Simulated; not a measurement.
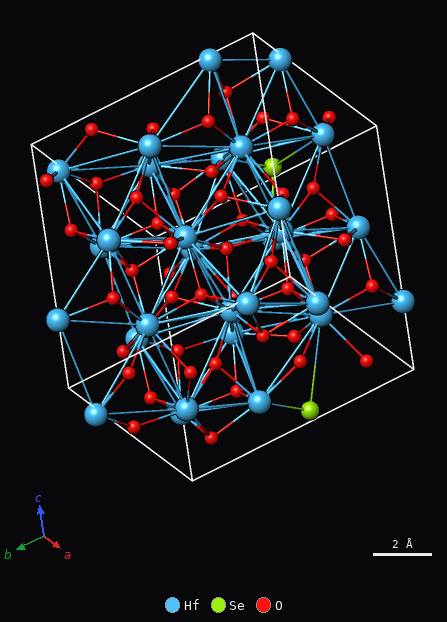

The structure (ball-and-stick view of the cell of the calculation, seen at an oblique angle). An atom can appear more than once, as a periodic image.

# Hf16SeO31: single-point calculation (part 1 of 2)

Hf16SeO31 (defect cell, 48 atoms in the cell), computed with DFT PBE, scalar-relativistic, plane waves, PAW, spin-polarised.

The structure derives from a Materials Project entry.

The program's output
```
Warning: checkpoint.read: spin seed differs: saved 5a62165409f0…, current 083a080d8c0e…; the loaded state replaces the seed-built initial guess (but the starting_ns of a DFT+U solve that opens without the state's occupation matrices), so the run may converge into the producing seed's basin, or, where the symmetry group that follows from this deck's starting moments and starting_ns does not hold the saved magnetisation, lose that magnetisation at its first build. Where atoms have moved since the state was saved, this difference can also decide whether moments are moved with them. A self-consistent run of this deck without the state starts from its starting moments and, under a DFT+U term, its starting_ns
scf.n_extra_bands = 18 over 309 filled bands (N_el = 618.0): the run solves 327 bands
Engine: dft, x86_64-unknown-linux-gnu
Pseudopotentials: kind: paw
Pseudopotential: Hf, paw, valence charge 26, recommended cutoff 420 eV (normal), Hf.paw
Pseudopotential: Se, paw, valence charge 16, recommended cutoff 420 eV (normal), Se.paw
Pseudopotential: O, paw, valence charge 6, recommended cutoff 420 eV (normal), O.paw
Functional definition: PBE
  parameter kappa = 0.804
  parameter beta = 0.06672455060314922
  exchange = pbe_x(kappa = kappa, mu = beta*pi^2/3)
  correlation = pbe_c(beta = beta)
Crystal: 48 atoms, lattice volume = 513.331 Å³
Basis set: ecut = 420 eV, 10089 PW (Γ), exchange–correlation on 120×120×120 points (8 copies of the dense FFT grid, shifted against one another)
Bands: 327, of which v1, the nominal top of the filled ones, is band 309 counted from 1 (308 counted from 0)
Symmetry: 1 space group operations
Space group: P1 (ITA 1), of the structure as read, at distance tolerance 8.0e-5 Å
k-points: 8
Non-local potential: Hf, projectors of the file, l = 0: 3, l = 1: 2, l = 2: 2, l = 3: 3
Non-local potential: Se, projectors of the file, l = 0: 2, l = 1: 2, l = 2: 3, l = 3: 1
Non-local potential: O, projectors of the file, l = 0: 2, l = 1: 2, l = 2: 1
PAW form: soft (Blöchl's): semilocal exchange-correlation on the pseudo side does not see the compensation charge
PAW one-centre angular grid: Hf, 590 points (default); XC on 64 Gauss nodes
PAW one-centre angular grid: Se, 590 points (default); XC on 64 Gauss nodes
PAW one-centre angular grid: O, 110 points (default); XC on 64 Gauss nodes
Initial density: read from a saved state, or passed on in memory by an earlier SCF of this step, an earlier step, the calling program or the single point that the run made first
Stability of the state it starts from, as read at its close in the collinear treatment: not read negative (Ritz values of 1 − χ₀K, real part plus size of imaginary part, from 0.90 to 0.91, by its mixing steps under no symmetry); its run was given moments
Initial wavefunctions: pseudopotential atomic-orbital guess
Functional: x = pbe(κ = 0.804, μ = 0.2195149727645171), c = pbe(β = 0.06672455060314922)
iter 1 solved again at ethr=3.97e-8 eV; its pass at ethr=3.10e-3 eV (dr2=2.45e-4 eV) is discarded
SCF iter   1: F=—  HF=-274677.606268 eV  |F-HF|=—  |Δ(HF+E_count)|=         —  Δρ=9.69e-7 (↑9.69e-7 ↓9.62e-7)  dr2=2.12e-8  dr2_m=5.95e-13  M=0.000 μB ∫|m|=0.000 μB  β_m=0.30  ethr=3.97e-8  ⟨swp⟩=4.0  Hψ=33976  notcnv=0
eigensolver tolerance schedule: the retry pair's looser diagonalisation over-reported the residual by 11590.86 of it (diagonalisation noise at 0.17 of the residual, at the tolerance the schedule requests for it); recorded, not acted on — ethr = c·dr2/N_el stays at c = 1.0e-1
preconditioner: auto → Resta (q_TF=auto, 2.814 Å⁻¹)  ε∞=6.6  [insulator: Δε(μ)=2.280 eV  Ē_g=16.625 eV  σ=0.050 eV  W_gap=1.00  n_scr=192 (ndim 8)  ℏωp=39.3 eV  f_vac=0.015  D(μ)=0.00/eV (n_scr^D=0)  ε∞_Penn≈6.6]
spin=Collinear: Resta preconditioning applied to the charge; magnetization (m = ρ↑ − ρ↓) channel mixes plain (no charge-response kernel on spin).
SCF iter   2: F=—  HF=-274677.605602 eV  |F-HF|=—  |Δ(HF+E_count)|=   6.67e-4  Δρ=4.90e-7 (↑4.90e-7 ↓4.88e-7)  dr2=6.23e-9  dr2_m=2.78e-13  M=0.000 μB ∫|m|=0.000 μB  β_m=0.37  ethr=3.42e-12  ⟨swp⟩=8.8  Hψ=24956  notcnv=0
SCF iter   3: F=-274677.605602 eV  HF=-274677.605602 eV  |F-HF|=6.98e-10  |Δ(HF+E_count)|=  2.91e-10  Δρ=3.04e-7 (↑3.03e-7 ↓3.04e-7)  dr2=2.98e-9  dr2_m=8.34e-14  M=0.000 μB ∫|m|=0.000 μB  ethr=1.01e-12  ⟨swp⟩=1.9  Hψ=15230  notcnv=0
SCF 1 converged in 3 iterations: F = -274677.605602 eV  dr2 = 2.98e-9
  greatest PAW one-centre occupation: 1.000 electrons in one spin orbital (limit 2), on the Se atom at site 16 (counted from 0), in its partial waves of l = 2
NSCF: frozen V_eff on 8 k-points
SCF converged after 3 iterations
Magnetization: 0.0000 μB (309.0000 up, 309.0000 down)
Absolute magnetization: 0.0000 μB (∫|ρ↑−ρ↓|, with the PAW one-centre terms)
Spin contamination: 0.0000 ħ² per cell (⟨S²⟩ above its minimum at these occupations)
Per-site moments (μB) at R_I (Å): [(1.2999670115111425e-9, 0.8265993049625889), (9.241742058745627e-10, 0.8313169339067926), (1.4179696535154642e-9, 0.8153282142698941), (6.229929534639404e-9, 0.8193121162582139), (1.4150236688311873e-9, 0.8272093349362888), (1.4779127767244035e-9, 0.8263939674306746), (8.744305427848279e-10, 0.81522152005353), (6.717252450114773e-9, 0.8422011161029429), (1.1359537384864819e-9, 0.8153054019832819), (6.201913378608026e-9, 0.8193502383306474), (1.1780295491551636e-9, 0.8266194286912812), (1.0655045121599612e-9, 0.8313142080643746), (6.756103965996492e-9, 0.8421127989681676), (1.1908075498267377e-9, 0.8152569782605377), (1.611810397564074e-9, 0.8264599209637662), (1.6908982811386365e-9, 0.8271489342325412), (-1.1537940500378177e-8, 0.9888383033194759), (9.484197023922233e-10, 0.8451149561187392), (7.114356615476246e-10, 0.8860693786710376), (-5.187634859584831e-10, 0.8817764474306993), (9.434702195515059e-11, 0.8704642092531725), (-8.136762831294198e-10, 0.8704941063974675), (-5.875254622181774e-10, 0.8676455261397781), (-7.649251146088304e-10, 0.8676582229303911), (3.652393746224682e-10, 0.8747745421413582), (-1.2734122694801923e-9, 0.858978912209416), (9.046570155943035e-10, 0.8747794530447156), (-1.5471793677440095e-9, 0.858916408451067), (1.958382445855317e-9, 0.8702805186379183), (-1.9777780234708333e-9, 0.8608766090670641), (-1.8615154540973192e-9, 0.8607913083585256), (4.3275268164054816e-10, 0.8702124611213071), (-1.515843218890376e-9, 0.8264599209637662), (-3.715607182337042e-10, 0.8271489342325412), (6.557143359238531e-10, 0.8523659275332087), (-1.2922504490799304e-9, 0.8152569782605377), (-1.7884800433624877e-9, 0.8153054019832819), (-2.0290857201870694e-9, 0.8193502383306474), (6.359009501344424e-10, 0.8266194286912812), (8.913120384059053e-10, 0.8313142080643746), (1.1811252385790403e-9, 0.8524048277887946), (-4.824578532190137e-10, 0.81522152005353), (-8.992049519143101e-10, 0.8263939674306746), (3.651782608668513e-11, 0.8272093349362888), (6.528031196923955e-10, 0.8265993049625889), (1.3068861864293392e-9, 0.8313169339067926), (-1.9232059912816586e-9, 0.8153282142698941), (-3.129387900115654e-9, 0.8193121162582139)]
Free energy (F): -274677.605602 eV
Harris-Foulkes:  -274677.605602 eV  (|F-HF|=6.98e-10)
Internal energy: -274677.605602 eV  (E = F + TS)
E sigma→0 (E₀):  -274677.605602 eV
Fermi energy:    18.853080 eV
--- Per-component energies (eV) ---
  E_band       = 1008.472716
  E_kinetic    = 12373.277545
  E_local      = -92428.926022  (includes V_loc(G=0)·N_el)
  E_nonlocal   = -18990.306214
  E_hartree    = 42737.522350
  E_xc         = -7219.242321
  E_vxc        = -7313.795202  (∫ρ·V_xc dr)
  E_paw        = -117657.391617  (= ΣΔE_a)
  E_vpaw       = 21893.100071  (= ΣTr[D̂ρ^β])
  E_aug_tail   = 0.076556  (compensation charges beyond the density's cutoff)
  E_ewald      = -93492.615877
  E_smearing   = -0.000000  (= −TS)
  E_closure    = -0.000000  (closes the sum)
  Σ components = -274677.605602   (vs F -274677.605602, Δ=0.00e0)
--- Forces (eV/Å), atoms counted from 1 ---
  atom   1  Hf    -0.00395917    -0.00604523    -0.00787559
  atom   2  Hf    -0.00097652    -0.00414356    -0.00297750
  atom   3  Hf    -0.00191330    -0.00482556     0.00033661
  atom   4  Hf     0.00557708     0.00581636     0.00545154
  atom   5  Hf     0.00128843     0.00775215     0.00021350
  atom   6  Hf    -0.00486900    -0.00224235    -0.00135399
  atom   7  Hf     0.00202847    -0.00367910    -0.00712372
  atom   8  Hf    -0.00658459     0.00047601     0.00347015
  atom   9  Hf     0.00126351     0.00534273     0.00028339
  atom  10  Hf    -0.00409904    -0.00648713     0.00357235
  atom  11  Hf     0.00461850     0.00301927    -0.00438464
  atom  12  Hf    -0.00214310    -0.00094532    -0.00119678
  atom  13  Hf     0.00429937    -0.00356470     0.00478222
  atom  14  Hf    -0.00118813     0.00018149    -0.00766566
  atom  15  Hf     0.00304943     0.00083786    -0.00254337
  atom  16  Hf    -0.00341393    -0.00447729     0.00194617
  atom  17  Se     0.00103896     0.00071559     0.01219018
  atom  18  O     -0.00111298    -0.00000266     0.01034209
  atom  19  O     -0.00009861     0.00089597    -0.00266275
  atom  20  O     -0.00024993    -0.00194306     0.00308318
  atom  21  O     -0.00448419     0.00796543    -0.00253731
  atom  22  O      0.00474524    -0.00655689    -0.00462324
  atom  23  O     -0.00231290    -0.00392057    -0.00050794
  atom  24  O      0.00233936     0.00347876     0.00043692
  atom  25  O     -0.00061964    -0.00046181    -0.00258157
  atom  26  O     -0.00104782    -0.01129356    -0.00229038
  atom  27  O      0.00079718     0.00189110    -0.00377678
  atom  28  O      0.00261471     0.01399895    -0.00459536
  atom  29  O     -0.00230652    -0.00019378     0.00309508
  atom  30  O     -0.00927572    -0.00072727     0.00054852
  atom  31  O      0.01161139     0.00180550    -0.00340622
  atom  32  O      0.00488797     0.00073253     0.00243152
  atom  33  O     -0.00211708     0.00262613     0.00241609
  atom  34  O     -0.00173378     0.00590482    -0.00018163
  atom  35  O     -0.00188855     0.00690018    -0.00315940
  atom  36  O      0.00394274    -0.00253349    -0.00389472
  atom  37  O     -0.00957853    -0.00969135     0.01161580
  atom  38  O     -0.00224995    -0.00969359    -0.00900515
  atom  39  O      0.00525931     0.00571358     0.00517975
  atom  40  O     -0.00136816     0.00214449     0.00286354
  atom  41  O      0.00398942    -0.00650670    -0.00366844
  atom  42  O     -0.00381836     0.00390465    -0.00597546
  atom  43  O      0.00147493    -0.00144312     0.00079229
  atom  44  O      0.00101703    -0.00233026     0.00072618
  atom  45  O     -0.00454425    -0.00294257     0.00434132
  atom  46  O      0.00075002    -0.00182392     0.00415092
  atom  47  O      0.01016148     0.00850341     0.01189573
  atom  48  O      0.00119917     0.00786790    -0.00817524
  max |Σ_I F_I| component: 2.23e-6 eV/Å
--- Band table (eV; the first three rows and the last of 16) ---
  k-point 0 ↑: bands = ["-44.2167", "-44.2071", "-44.1948", "-44.1825", "-44.1640", "-44.1510", "-44.1459", "-44.1454", "-44.1167", "-44.1161", ... 117 levels left out ..., "5.9718", "5.9746", "5.9761", "5.9777", "5.9784", "5.9811", "5.9817", "5.9836", "5.9841", "5.9868", "5.9871", "5.9872", "5.9920", "5.9933", "5.9955", "5.9963", "5.9998", "6.0005", "6.0038", "6.0048", "6.0080", "6.0105", "6.0120", "6.0132", "6.0154", "6.0170", "6.0200", "6.0208", "6.0217",
      "6.0220", "6.0235", "6.0261", "6.0273", "6.0293", "6.0310", "6.0312", "6.0325", "6.0326", "6.0359", "6.0383", "6.0388", "6.0390", "6.0410", "6.0429", "6.0437", "6.0470", "6.0504", "6.0516", "6.0520", "6.0557", "6.0570", "6.0609", "6.0613", "6.0620", "6.0652", "6.0658", "6.0674", "6.0730", "6.0761", "6.0769", "6.0789", "6.0798", "6.0846", "6.0877", "6.0934", "6.0949", "6.1046", "6.1119", "6.1253",
      "6.1267", "6.1335", "6.1425", "6.1615", "6.1634", "6.1681", "6.1691", "6.1758", "6.1891", "6.1897", "6.1985", "6.1997", "6.2069", "6.2190", "6.2194", "6.2248", "6.3210", "10.6170", "10.7439", "10.7919", "10.8194", "10.8623", "10.9791", "11.1165", "11.3524", "11.4889", "11.5179", "11.5512", "11.5835", "11.6097", "11.6381", "11.6828", "11.7369", "11.7723", "11.7816", "11.8251", "11.8404", "11.8843", "12.1355", "12.2007",
      "12.2216", "12.2803", "12.3646", "12.4095", "12.4470", "12.4602", "12.5211", "12.5799", "12.6110", "12.7002", "12.8210", "12.8328", "12.8725", "13.0556", "13.0889", "13.1670", "13.2098", "13.2725", "13.4043", "13.4574", "13.5232", "13.5320", "13.6165", "13.7161", "13.7206", "13.7434", "13.7740", "13.8243", "13.8296", "13.8815", "13.9206", "13.9956", "14.0764", "14.0783", "14.1430", "14.2585", "14.3336", "14.3635", "14.3950", "14.4117",
      "14.4170", "14.4454", "14.4679", "14.6062", "14.6102", "14.6339", "14.6787", "14.7446", "14.8092", "14.8619", "14.8682", "14.8949", "14.9250", "14.9705", "15.1118", "15.1131", "15.1450", "15.2291", "15.4221", "15.4272", "15.5343", "15.6656", "15.7051", "15.7646", "15.7892", "15.8269", "15.9507", "16.0294", "16.0319", "16.1497", "16.7043", "17.1965", "17.5368", "20.3738", "20.7234", "20.9254", "20.9774", "21.0144", "21.0815", "21.1288",
      "21.1463", "21.3082", "21.3603", "21.3736", "21.4318", "21.6024", "21.7815", "21.8155", "21.8815", "21.9300", "21.9461"]
```

Run time: the run behind this (48 atoms in its input, 3 SCF iterations) needed 4.1 min of wall time on 4 threads of Intel Xeon 6975P-C (Granite Rapids), with a peak memory of 5.4 GiB. The command was `dft run input.yaml --threads 4 --pin off --max-ram 10240MiB --backend cpu --events-out ev --progress --plain --runs-dir out`. The host was shared, so the time is rough. The program was a development build.
